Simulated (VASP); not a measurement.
# A VASP study of MoSe2 (AM05): structure first, properties next, part 7 of 10

How well does AM05 reproduce what experiment finds for MoSe2? The cell is relaxed first, and properties follow on it. The start is a cell from a database of measured crystal structures.

VASP 6.6.1, plane waves and PAW; the level of theory is named at each step.

So far, gap on the k-mesh (eV): step 2 (full relaxation (AM05)) 1.22; step 3 (second relaxation) 1.26; step 6 (total and projected DOS (AM05)) 1.19; step 7 (zone-centre phonons (AM05)) 1.26; step 8 (response to an electric field (AM05)) 1.26. The relaxed cell has a = 3.265, c = 13.769 Å (conventional setting).

The database entry behind the starting cell has ideal inner coordinates that were not refined, so it need not match the best structure at ambient conditions.

**9. Independent-particle dielectric function (AM05)**

Level of this step: AM05; plane waves and PAW (Mo_sv, Se) (VASP).

LOPTICS sums transitions from filled to empty bands. The mesh is finer than in the run before. NBANDS is raised for it.

INCAR reads:

```
SYSTEM = MoSe2
PREC = Accurate
ENCUT = 400
EDIFF = 1E-06
NELM = 100
ISMEAR = 0
SIGMA = 0.05
LREAL = .FALSE.
ALGO = Normal
GGA = AM
NBANDS = 74
LORBIT = 11
LWAVE = .FALSE.
LCHARG = .FALSE.
KPAR = 4
LOPTICS = .TRUE.
NEDOS = 1500
CSHIFT = 0.1
```

POSCAR reads:

```
MoSe2
1.0
    3.2649915246      0.0000000000      0.0000000000
   -1.6324957624      2.8275656034      0.0000000000
    0.0000000000      0.0000000000     13.7693062551
Mo Se
2 4
Direct
    0.3333333333      0.6666666667      0.2500000000
    0.6666666667      0.3333333333      0.7500000000
    0.3333333333      0.6666666667      0.6292567208
    0.6666666667      0.3333333333      0.1292567208
    0.3333333333      0.6666666667      0.8707432792
    0.6666666667      0.3333333333      0.3707432792
```

KPOINTS reads:

```
Automatic mesh
0
Gamma
12 12 3
0 0 0
```

Potentials, in the order of the species: Mo_sv and Se (PBE family, release 64).

Started as:

```bash
$ mpirun -np 4 vasp_std
```

The program printed:

```text
[... set-up lines as in an earlier step ...]
 entering main loop
       N       E                     dE             d eps       ncg     rms          rms(c)
DAV:   1     0.400325807056E+03    0.40033E+03   -0.21669E+04  5920   0.532E+02
DAV:   2    -0.283551525875E+02   -0.42868E+03   -0.40992E+03  6578   0.193E+02
DAV:   3    -0.436993625970E+02   -0.15344E+02   -0.15127E+02  6630   0.361E+01
DAV:   4    -0.437978971764E+02   -0.98535E-01   -0.98510E-01  6568   0.298E+00
DAV:   5    -0.437986050023E+02   -0.70783E-03   -0.70782E-03  6640   0.243E-01    0.271E+01
DAV:   6    -0.424378889919E+02    0.13607E+01   -0.26981E+00  6304   0.846E+00    0.776E+00
DAV:   7    -0.421604982738E+02    0.27739E+00   -0.22266E+00  5802   0.582E+00    0.750E+00
DAV:   8    -0.417206360325E+02    0.43986E+00   -0.33270E-01  6020   0.295E+00    0.102E+00
DAV:   9    -0.417191663386E+02    0.14697E-02   -0.45697E-02  6408   0.550E-01    0.740E-01
DAV:  10    -0.417193175403E+02   -0.15120E-03   -0.14112E-03  6332   0.171E-01    0.180E-01
DAV:  11    -0.417196010615E+02   -0.28352E-03   -0.36987E-04  6334   0.543E-02    0.565E-02
DAV:  12    -0.417196422458E+02   -0.41184E-04   -0.46032E-05  6342   0.207E-02    0.276E-02
DAV:  13    -0.417196573664E+02   -0.15121E-04   -0.14896E-05  6164   0.122E-02    0.934E-03
DAV:  14    -0.417196602028E+02   -0.28364E-05   -0.26460E-06  6088   0.448E-03    0.224E-03
DAV:  15    -0.417196609975E+02   -0.79464E-06   -0.94704E-07  5820   0.229E-03
   1 F= -.41719661E+02 E0= -.41719661E+02  d E =-.150371E-10
 optical routines
 imaginary and real dielectric function
 recalculating local potential from charge density
 direction            1
 direction            2
 direction            3
```

Elapsed: 1.7 min, on 4 MPI ranks of Intel Xeon Platinum 8375C at 2.90GHz (Ice Lake), shared host; peak memory 1.9 GiB; 6.6 min of CPU time.

Parts of OUTCAR (step 9):

```text
   k-points           NKPTS =     38   k-points in BZ     NKDIM =     38   number of bands    NBANDS=     74

   NELECT =      52.0000    total number of electrons

 E-fermi :   5.7556

 k-point     1 :       0.0000    0.0000    0.0000
  band No.  band energies     occupation
    ...
     22       4.3129      2.00000
     23       4.3129      2.00000
     24       4.4319      2.00000
     25       4.7111      2.00000
     26       5.5601      2.00000
     27       8.4037      0.00000
     28       8.4037      0.00000
     29       8.4321      0.00000
     30       8.4321      0.00000
     31       8.6429      0.00000
    ...

  Total       -0.0371838     -0.0371838      0.0553020      0.0000000     -0.0000000      0.0000000
  in kB       -0.4686597     -0.4686597      0.6970187      0.0000000     -0.0000000      0.0000000
  external PRESSURE =      -0.0801003 kB  Pullay stress =       0.0000000 kB

 POSITION                                       TOTAL-FORCE (eV/Angst)
 -----------------------------------------------------------------------------------
     -0.00000      1.88504      3.44233        -0.000000     -0.000000     -0.000000
      1.63250      0.94252     10.32698         0.000000     -0.000000     -0.000000
     -0.00000      1.88504      8.66443         0.000000     -0.000000     -0.001690
      1.63250      0.94252      1.77978         0.000000      0.000000     -0.001690
     -0.00000      1.88504     11.98953         0.000000     -0.000000      0.001690
      1.63250      0.94252      5.10488        -0.000000      0.000000      0.001690
 -----------------------------------------------------------------------------------
    total drift:                               -0.000000      0.000000     -0.000000

  FREE ENERGIE OF THE ION-ELECTRON SYSTEM (eV)
  ---------------------------------------------------
  free  energy   TOTEN  =       -41.7196609975 eV

  energy  without entropy=      -41.7196609975  energy(sigma->0) =      -41.71966100

 plasma frequency squared (from intraband transitions) (eV^2)
  --------------------------------------------------------------------------------------
       0.000      -0.000       0.000
      -0.000       0.000       0.000
      -0.000       0.000       0.000

[... 9 parts as in an earlier step ...]

[... 7 further parts left out ...]
```

These are independent-particle spectra without excitons or local fields, and fine structure depends on the mesh and on CSHIFT.

Numbers from this step:

| Quantity | Value |
| --- | --- |
| SCF cycles | 15 |
| bands | 74 |
| irreducible k-points | 38 |
| Fermi energy | 5.756 eV |
| pressure | -0.008010 GPa |
| conduction bottom at k | 0.1667, 0.1667, 0 |
| gap on the k-mesh | 1.191 eV |

The imaginary dielectric function has structure finer than the step of the table below, so its rows give means over 1 eV, whole bins alone (the curve runs from 0 to 25.0 eV). Peaks (eV: height): xx 3.0: 22.2, 3.7: 19.5, 10.6: 5.89; zz 5.2: 19.7, 8.4: 8.59.

Table of imaginary dielectric function by photon energy; means over each step:

```
photon energy (eV)     xx     zz
                 1  0.835  0.109
                 2   12.2   1.43
                 3   19.4   4.47
                 4   15.8   8.73
                 5   10.7   18.2
                 6   7.69   7.57
                 7   3.55   6.36
                 8   2.83   7.96
                 9   3.78   6.92
                10   5.05   5.09
                11   4.14   4.02
                12   2.60   2.43
                13   2.32   2.26
                14   1.77   2.17
                15   1.46   1.25
                16   1.02  0.757
                17  0.838  0.553
                18  0.550  0.445
                19  0.412  0.360
                20  0.340  0.302
                21  0.275  0.265
                22  0.237  0.223
                23  0.192  0.182
                24  0.176  0.152
```

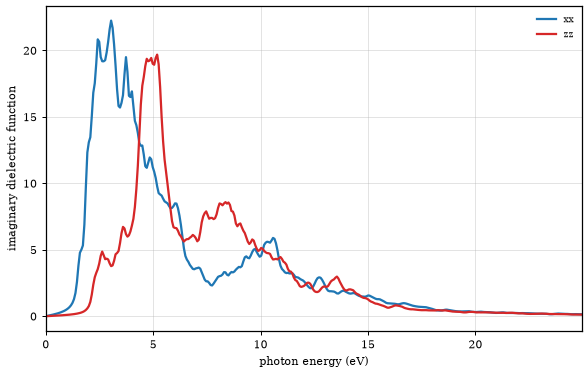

Imaginary dielectric function, plotted against photon energy.

Table of real dielectric function by photon energy:

```
photon energy (eV)      xx      zz
               0.0    16.1    9.78
               2.5    15.2    13.1
               5.0   -2.28    4.53
               7.5   -1.22    1.54
              10.0   0.411   -1.90
              12.5  -0.824   -1.82
              15.0   -1.04   -1.78
              17.5  -0.719  -0.703
              20.0  -0.210  -0.234
              22.5  0.0698  0.0454
```

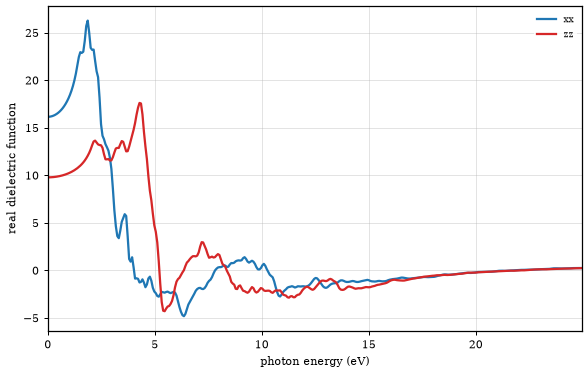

Real dielectric function against photon energy.

Its static limit, 14.0, stands beside 12.2 from the response with local fields; local fields, the finite band count and the meshes make the difference. The mean of ε2 over directions passes 5 % of its top at 1.31 eV, against a least direct gap of 1.54 eV on this mesh; what lies under the gap is the tail of the broadening by CSHIFT. The indirect gap (1.17 eV in the band run) doesn't show, since phonons are left out.

**10. Core-level energies (AM05)**

Core levels shift with the potential at each site, so they tell like atoms on unlike sites apart.

Changes to INCAR since step 9:

```diff
@@ -10,3 +10,3 @@
 GGA = AM
-NBANDS = 74
+NBANDS = 32
 LORBIT = 11
@@ -15,4 +15,2 @@
 KPAR = 4
-LOPTICS = .TRUE.
-NEDOS = 1500
-CSHIFT = 0.1
+ICORELEVEL = 1
```

POSCAR is that of step 9.

KPOINTS reads:

```
Automatic mesh
0
Gamma
8 8 2
0 0 0
```

Started as:

```bash
$ mpirun -np 4 vasp_std
```

The program printed:

```text
[... set-up lines as in an earlier step ...]
 entering main loop
       N       E                     dE             d eps       ncg     rms          rms(c)
[... 13 cycles as in an earlier step ...]
DAV:  14    -0.417189898750E+02   -0.71684E-05   -0.23369E-05  1480   0.224E-02    0.476E-03
DAV:  15    -0.417189901024E+02   -0.22742E-06   -0.56177E-07  1064   0.370E-03
   1 F= -.41718990E+02 E0= -.41718990E+02  d E =-.628145E-26
```

Elapsed: 30 s, on 4 MPI ranks; peak memory 0.92 GiB.

Parts of OUTCAR (step 10):

```text
   NELECT =      52.0000    total number of electrons

 the core state eigenenergies are
   1-  1s -19810.3919  2s  -2790.5310  2p  -2493.5339  3s   -467.7074  3p   -370.4141
       3d   -212.2377
   2-  1s -19810.3919  2s  -2790.5310  2p  -2493.5339  3s   -467.7074  3p   -370.4141
       3d   -212.2377
   3-  1s -12491.8281  2s  -1595.3501  2p  -1401.6963  3s   -202.0981  3p   -141.5715
       3d    -41.7624
   4-  1s -12491.8281  2s  -1595.3501  2p  -1401.6963  3s   -202.0981  3p   -141.5715
       3d    -41.7624
   5-  1s -12491.8281  2s  -1595.3501  2p  -1401.6963  3s   -202.0981  3p   -141.5715
       3d    -41.7624
   6-  1s -12491.8281  2s  -1595.3501  2p  -1401.6963  3s   -202.0981  3p   -141.5715
       3d    -41.7624

 E-fermi :   5.9204

  Total       -0.0391613     -0.0391613      0.0493645      0.0000000      0.0000000      0.0000000
  in kB       -0.4935842     -0.4935842      0.6221841      0.0000000      0.0000000      0.0000000
  external PRESSURE =      -0.1216614 kB  Pullay stress =       0.0000000 kB

 POSITION                                       TOTAL-FORCE (eV/Angst)
 -----------------------------------------------------------------------------------
     -0.00000      1.88504      3.44233        -0.000000     -0.000000      0.000000
      1.63250      0.94252     10.32698         0.000000      0.000000      0.000000
     -0.00000      1.88504      8.66443        -0.000000     -0.000000     -0.002084
      1.63250      0.94252      1.77978        -0.000000     -0.000000     -0.002084
     -0.00000      1.88504     11.98953         0.000000      0.000000      0.002084
      1.63250      0.94252      5.10488        -0.000000     -0.000000      0.002084
 -----------------------------------------------------------------------------------
    total drift:                               -0.000000      0.000000     -0.000000

  FREE ENERGIE OF THE ION-ELECTRON SYSTEM (eV)
  ---------------------------------------------------
  free  energy   TOTEN  =       -41.7189901024 eV

  energy  without entropy=      -41.7189901024  energy(sigma->0) =      -41.71899010

[... 16 parts as in an earlier step ...]

[... 1 further part left out ...]
```

These are scalar-relativistic Kohn-Sham levels of the ground state, with no core hole, so they are not binding energies.

This step gave:

- bands: 32
- irreducible k-points: 20
- Fermi energy: 5.920 eV
- pressure: -0.01217 GPa
- conduction bottom at k: 0.25, 0.125, 0
- least direct gap at k: 0.375, 0.25, 0
- gap on the k-mesh: 1.263 eV
- least direct gap on the k-mesh: 1.762 eV

Kohn-Sham core levels. Core levels, by row:

```
atom  shell  level below the valence-band top (eV)
 Mo1     1s                                  19816
 Mo1     2s                                   2796
 Mo1     2p                                   2499
 Mo1     3s                                  473.3
 Mo1     3p                                    376
 Mo1     3d                                  217.8
 Mo2     1s                                  19816
 Mo2     2s                                   2796
 Mo2     2p                                   2499
 Mo2     3s                                  473.3
 Mo2     3p                                    376
 Mo2     3d                                  217.8
 Se3     1s                                  12497
 Se3     2s                                   1601
 Se3     2p                                   1407
 Se3     3s                                  207.7
 Se3     3p                                  147.1
 Se3     3d                                  47.32
 Se4     1s                                  12497
 Se4     2s                                   1601
 Se4     2p                                   1407
 Se4     3s                                  207.7
 Se4     3p                                  147.1
 Se4     3d                                  47.32
 Se5     1s                                  12497
 Se5     2s                                   1601
 Se5     2p                                   1407
 Se5     3s                                  207.7
 Se5     3p                                  147.1
 Se5     3d                                  47.32
 Se6     1s                                  12497
 Se6     2s                                   1601
 Se6     2p                                   1407
 Se6     3s                                  207.7
 Se6     3p                                  147.1
 Se6     3d                                  47.32
```

Atoms of one element give levels within 0.1 eV of each other.

[end of part 7 of 10]

[Lines on the potential files, build, host, timing and source positions are cut from VASP's logs without a mark.]

[Logs are printed without paths, hosts, clocks, repeated set-up lines and the standing remarks that a program may print on its own settings, such as how far it seeks lower states.]

[Hosts, paths, dates, database ids (printed as entryN), source tags and the programs' standing remarks are cut or masked in the printed files.]

[A measured line is paired with the nearest computed mode of its activity, which favours agreement.]

[In band tables of VASP the shares of atoms and orbitals are scaled to a sum of 1 inside the atoms' spheres.]
